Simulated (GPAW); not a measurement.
# AlN: optical spectrum from first principles

Aim: the dielectric function of AlN, and the optical constants that follow from it.

Calculated with GPAW 26.7.0; DFT, PBE, plane-wave PAW (GPAW data sets), scalar-relativistic, RPA, optical limit.

**1. Starting point**

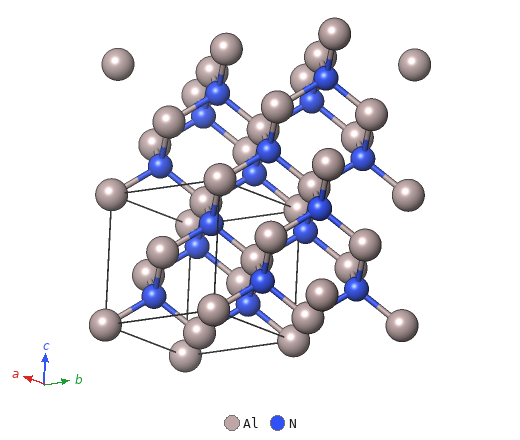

Start, viewed from a free direction; aluminium light grey, nitrogen blue. 1×2×2 cells are drawn. This picture shows the conventional cell, with its axes. Bonds to atoms that aren't drawn are left out. Some periodic images of atoms are drawn too.

Coordinates:

```xyz
2
Lattice="0.0000 2.1840 2.1840 2.1840 0.0000 2.1840 2.1840 2.1840 0.0000" Properties=species:S:1:pos:R:3 pbc="T T T"
Al    0.0000    0.0000    0.0000
N     1.0920    1.0920    1.0920
```

**2. Bands for the response**

The response needs many more empty bands than the density does.

This step: DFT, PBE, plane-wave PAW (GPAW data sets), scalar-relativistic, bands at fixed density (GPAW 26.7.0).

Input file nscf.py:

```python
from ase.dft.bandgap import bandgap
from gpaw import GPAW, FermiDirac

calc = GPAW('gs.gpw').fixed_density(kpts={'size': (16, 16, 16), 'gamma': True}, nbands=25, convergence={'bands': 19},
                                    occupations=FermiDirac(0.001), txt='nscf.txt')
print('gap (eV)', bandgap(calc, output=None)[0])
print('direct gap (eV)', bandgap(calc, direct=True, output=None)[0])
print('top band over the Fermi level (eV)', min(calc.get_eigenvalues(kpt=k)[18] for k in range(len(calc.get_ibz_k_points()))) - calc.get_fermi_level())
calc.write('full.gpw', mode='all')
```

On the command line:

```console
> OMP_NUM_THREADS=1 python nscf.py
```

Numbers of over 12 decimals in the logs are rounded to 6 here.

Output:

```text
Diagonalizing LCAO Hamiltonian
Converting LCAO to pw mode
convergence criteria:
- Maximum integral of absolute [eigenst]ate change: 4e-08 eV^2 / valence electron
maximum number of iterations: 150

SCF iterations
|iter     |      energy | eigst |  dens |
|iter:   1||             | +3.22 |       |
|iter:   2||             | +1.48 |       |
|iter:   3||             | -0.99 |       |
|iter:   4||             | -2.74 |       |
|iter:   5||             | -4.73 |       |
|iter:   6||             | -6.27 |       |
|iter:   7||             | -7.48c|       |
SCF steps: 7
  __  _  _
 | _ |_)|_||  |
 |__||  | ||/\| - 26.7.0

Versions:
  Python: 3.12.14
  ASE:    3.29.0
  Numpy:  2.5.5
  Scipy:  1.18.1
  Libxc:  7.0.0

Input parameters:
  mode=PW(ecut=550.0),
  convergence={'bands': 19},
  gpts=array([18, 18, 18]),
  kpts=MonkhorstPack(size=(16, 16, 16), gamma=True),
  maxiter=150,
  nbands=25,
  occupations=Occupations(name='fermi-dirac', width=0.001, fixmagmom=False),
  parallel={},
  xc=XC(name='PBE')

--- standard output ---
gap (eV) 3.287599
direct gap (eV) 4.150306
top band over the Fermi level (eV) 35.416421
```

Elapsed: 37 s, on 1 thread of Arm Neoverse V1, shared host; peak memory 0.21 GiB.

This step gave:

- gap on the k-mesh: 3.288 eV
- direct gap on the mesh: 4.150 eV

**3. Dielectric function, RPA**

Transitions between filled and empty bands, summed over the zone, give the optical response, so mesh, band count and broadening shape it.

The induced potential is part of this response.

This step: DFT, PBE, plane-wave PAW (GPAW data sets), scalar-relativistic, RPA, optical limit (GPAW 26.7.0).

Input file df.py:

```python
from gpaw.response.df import DielectricFunction

df = DielectricFunction('full.gpw', frequencies={'type': 'nonlinear', 'domega0': 0.03, 'omega2': 8},
                        ecut=70,
                        eta=0.12,
                        nbands=19,
                        txt='df.txt')
for direction in ['x']:
    df.get_dielectric_function(xc='RPA', direction=direction, filename=f'df_{direction}.csv')
```

On the command line:

```console
> OMP_NUM_THREADS=1 python df.py
```

Output:

```text
Using integrator: PointIntegrator
NonLinearFrequencyDescriptor(from 0.000 to 60.499 eV, 489 points)
Nonperiodic BCs:  [False False False]
Using integrator: PointIntegrator
NonLinearFrequencyDescriptor(from 0.000 to 60.499 eV, 489 points)
Nonperiodic BCs:  [False False False]

Calculating chi0 body with:
    Ground state adapter containing:
    Number of spins: 1
    Number of kpoints: 4096
    Number of irreducible kpoints: 145
    Number of completely occupied states: 4
    Number of partially occupied states: 4

    Linear response parametrization:
    q_c: [0.0, 0.0, 0.0]
    Number of frequency points: 489
    Planewave cutoff: 70.0
    Number of bands: 19
    Number of planewaves: 27
    Broadening (eta): 0.12

Integrating chi0 body.

Symmetries of q_c:
    Direct symmetries (Uq -> q): 24
    Indirect symmetries (TUq -> q): 24
In total 48 allowed symmetries.

145 groups of equivalent kpoints. 96.4599609375% reduction.

Integral kind: spectral function

Calculating chi0 optical extensions with:
    Ground state adapter containing:
    Number of spins: 1
    Number of kpoints: 4096
    Number of irreducible kpoints: 145
    Number of completely occupied states: 4
    Number of partially occupied states: 4

    Linear response parametrization:
    Number of frequency points: 489
    Planewave cutoff: 70.0
    Number of bands: 19
    Number of planewaves: 27
    Broadening (eta): 0.12
Integrating chi0 head and wings.

Symmetries of q_c:
    Direct symmetries (Uq -> q): 24
    Indirect symmetries (TUq -> q): 24
In total 48 allowed symmetries.

145 groups of equivalent kpoints. 96.4599609375% reduction.

Integral kind: spectral function wings
```

The job ended after 5.8 s (1 thread; peak memory 0.23 GiB).

This step gave:

- electronic dielectric constant ε∞, mean over x, y and z (by symmetry where fewer were run): 4.362
- main peak of Im epsilon, first axis: 8.037 eV

Some rows of df_x.csv (energy; Re and Im without local fields; Re and Im with them):

```text
0.000000, 4.702566, -0.000000, 4.361920, -0.000000
0.429336, 4.712994, 0.005860, 4.371250, 0.005242
0.878195, 4.746753, 0.012296, 4.401456, 0.011003
1.347938, 4.809120, 0.019783, 4.457271, 0.017708
1.840057, 4.908530, 0.029100, 4.546278, 0.026063
2.356191, 5.059150, 0.041712, 4.681246, 0.037400
2.898142, 5.287050, 0.060910, 4.885797, 0.054740
3.467895, 5.649530, 0.097003, 5.212391, 0.087717
4.067647, 6.328522, 0.265458, 5.830926, 0.248847
4.699832, 7.023397, 0.867770, 6.412979, 0.822449
5.367152, 7.530259, 2.044450, 6.754265, 1.820918
6.072622, 7.460397, 4.270243, 6.753908, 3.747802
6.819608, 6.964668, 7.100585, 6.687455, 6.121495
7.611886, 3.554002, 7.885983, 3.547118, 7.309171
8.453705, 0.121673, 5.012240, -0.046129, 4.695357
9.349861, 2.972031, 4.288154, 2.792652, 3.444077
10.305790, 2.600724, 4.071441, 1.961088, 3.613441
11.327680, 0.814075, 5.716281, 0.929350, 4.360725
12.422601, -0.719758, 5.603703, 0.523259, 4.345807
13.598673, -1.794113, 3.240864, -0.820268, 3.358982
```

The Im ε, E ∥ x has structure finer than the step of the table below, so its rows give means over 1 eV, whole bins alone (the curve runs from 0 to 14.0 eV). Peaks (eV: height): 8.0: 7.40, 10.0: 4.59, 11.2: 4.62, 13.0: 4.92.

Values under the direct gap are tails of Lorentzian lines. The Im ε, E ∥ x by photon energy; means over each step:

| photon energy (eV) | Im ε, E ∥ x |
| --- | --- |
| 1 | 0.0128 |
| 2 | 0.0297 |
| 3 | 0.0613 |
| 4 | 0.279 |
| 5 | 1.41 |
| 6 | 3.61 |
| 7 | 5.91 |
| 8 | 6.47 |
| 9 | 3.13 |
| 10 | 4.07 |
| 11 | 4.15 |
| 12 | 4.13 |
| 13 | 4.32 |

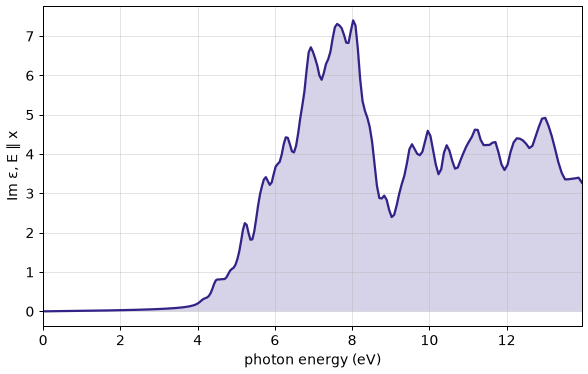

Im ε, E ∥ x, plotted against photon energy.

Table of Re ε, E ∥ x by photon energy:

| photon energy (eV) | Re ε, E ∥ x |
| --- | --- |
| 0 | 4.36 |
| 1 | 4.41 |
| 2 | 4.58 |
| 3 | 4.93 |
| 4 | 5.74 |
| 5 | 6.97 |
| 6 | 6.88 |
| 7 | 5.03 |
| 8 | 1.87 |
| 9 | 1.53 |
| 10 | 1.59 |
| 11 | 1.79 |
| 12 | 1.05 |
| 13 | -0.348 |

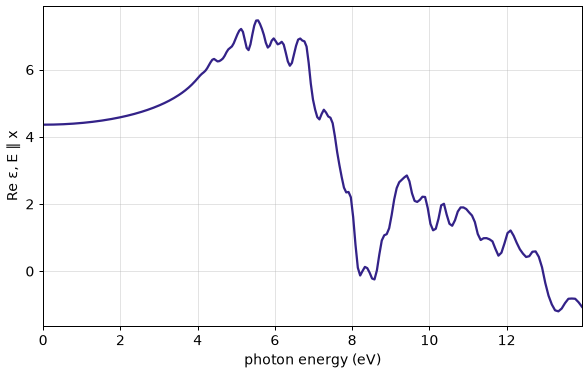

Re ε, E ∥ x against photon energy.

The loss function −Im 1/ε at q → 0, E ∥ x has structure finer than the step of the table below, so its rows give means over 1 eV, whole bins alone (the curve runs from 0 to 14.0 eV). Peaks (eV: height): 8.7: 0.337, 10.2: 0.240, 11.9: 0.264.

Values under the direct gap are tails of Lorentzian lines. Table of loss function −Im 1/ε at q → 0, E ∥ x by energy loss; means over each step:

| energy loss (eV) | loss function −Im 1/ε at q → 0, E ∥ x |
| --- | --- |
| 1 | 6.5e-4 |
| 2 | 0.00140 |
| 3 | 0.00247 |
| 4 | 0.00781 |
| 5 | 0.0288 |
| 6 | 0.0608 |
| 7 | 0.0888 |
| 8 | 0.148 |
| 9 | 0.249 |
| 10 | 0.204 |
| 11 | 0.213 |
| 12 | 0.233 |
| 13 | 0.225 |

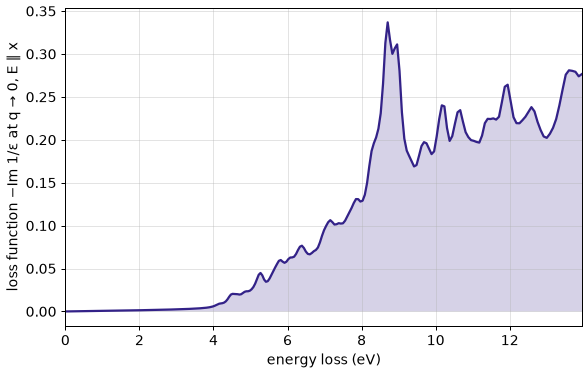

Loss function −Im 1/ε at q → 0, E ∥ x, plotted against energy loss.

The reflectivity at normal incidence, E ∥ x has structure finer than the step of the table below, so its rows give means over 0.5 eV, whole bins alone (the curve runs from 0 to 14.0 eV). Peaks (eV: height): 8.15: 35.2, 10.03: 23.9, 10.52: 22.2, 11.71: 25.7, 13.25: 35.8.

Table of reflectivity at normal incidence, E ∥ x by photon energy; means over each step:

| photon energy (eV) | reflectivity at normal incidence, E ∥ x (%) |
| --- | --- |
| 0.5 | 12.5 |
| 1.0 | 12.6 |
| 1.5 | 12.8 |
| 2.0 | 13.2 |
| 2.5 | 13.7 |
| 3.0 | 14.4 |
| 3.5 | 15.4 |
| 4.0 | 16.9 |
| 4.5 | 18.6 |
| 5.0 | 20.7 |
| 5.5 | 22.4 |
| 6.0 | 23.6 |
| 6.5 | 24.8 |
| 7.0 | 28.0 |
| 7.5 | 29.4 |
| 8.0 | 32.6 |
| 8.5 | 27.9 |
| 9.0 | 15.3 |
| 9.5 | 19.6 |
| 10.0 | 21.8 |
| 10.5 | 20.7 |
| 11.0 | 22.3 |
| 11.5 | 24.7 |
| 12.0 | 23.4 |
| 12.5 | 26.1 |
| 13.0 | 31.8 |
| 13.5 | 33.7 |

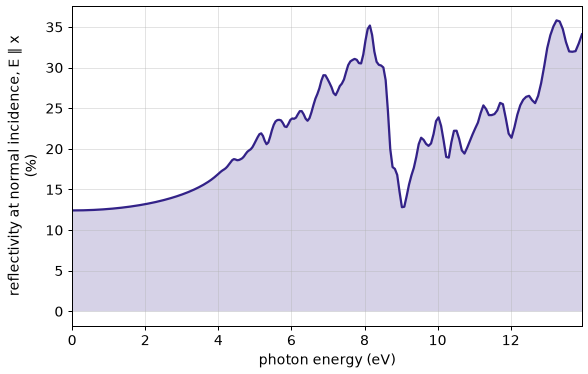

Reflectivity at normal incidence, E ∥ x against photon energy.

Refractive index n and extinction k against photon energy:

| photon energy (eV) | n | k |
| --- | --- | --- |
| 0 | 2.09 | 0 |
| 1 | 2.10 | 0.00301 |
| 2 | 2.14 | 0.00683 |
| 3 | 2.22 | 0.0133 |
| 4 | 2.40 | 0.0418 |
| 5 | 2.65 | 0.235 |
| 6 | 2.71 | 0.666 |
| 7 | 2.58 | 1.27 |
| 8 | 2.17 | 1.68 |
| 9 | 1.49 | 0.828 |
| 10 | 1.78 | 1.26 |
| 11 | 1.79 | 1.19 |
| 12 | 1.56 | 1.18 |
| 13 | 1.51 | 1.62 |

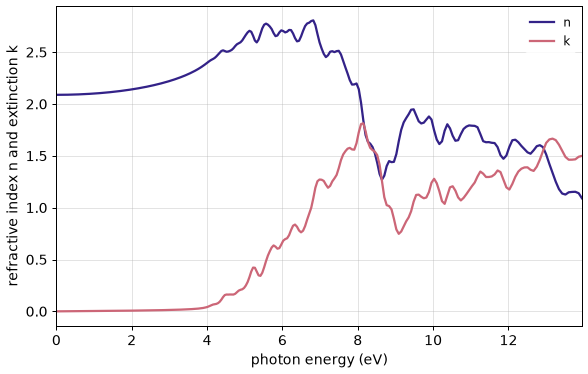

Refractive index n and extinction k, plotted against photon energy.

At chosen wavelengths:

| wavelength (nm) | n | k | R (%) | 1/α |
| --- | --- | --- | --- | --- |
| 1550 | 2.10 | 0.002 | 12.5 | 52 µm |
| 800 | 2.12 | 0.005 | 12.9 | 13 µm |
| 633 | 2.14 | 0.007 | 13.2 | 7.6 µm |
| 450 | 2.20 | 0.011 | 14.0 | 3.2 µm |
| 365 | 2.27 | 0.018 | 15.1 | 1.6 µm |
| 308 | 2.40 | 0.045 | 17.0 | 546 nm |
| 248 | 2.65 | 0.234 | 20.8 | 84 nm |

Below the direct gap, k and the depth come from the tails of the Lorentzian lines, not from transitions.

Rows near the edge hang on the gap, which this functional as a rule makes too small, and phonon-assisted absorption is left out.

**4. Results**

```json
{
  "electronic dielectric constant ε∞, mean over x, y and z (by symmetry where fewer were run) (RPA)": "4.36",
  "main peak of Im epsilon, first axis": "8.04 eV"
}
```

**Reading.** At this level (PBE, RPA) AlN has ε∞ = 4.36 and n = 2.10 at 1550 nm, and Im ε peaks at 8.0 eV. On the mesh the gap is 3.29 eV and the least direct gap 4.15 eV, so on this mesh the band edges lie at different points. Local fields change the static value along x from 4.70 to 4.36 (-7 %). Distinct maxima of Im ε, read by a parabola through the highest points, lie at 6.93 eV (6.7), 7.62 eV (7.3), 8.04 eV (7.4) and 12.96 eV (4.9). Excitons and phonon-assisted transitions are missing; PBE gaps are as a rule too small, which pulls the onset down and ε∞ up. The sum runs over mesh points, so small or evenly spaced maxima can still be ripples of the mesh.

[Machine, clock and banner lines and Python warnings are left out of the logs.]

[Logs are printed without paths, hosts, clocks, repeated set-up lines and the standing remarks that a program may print on its own settings, such as how far it seeks lower states.]

[Hosts, paths, dates, database ids (printed as entryN), source tags and the programs' standing remarks are cut or masked in the printed files.]
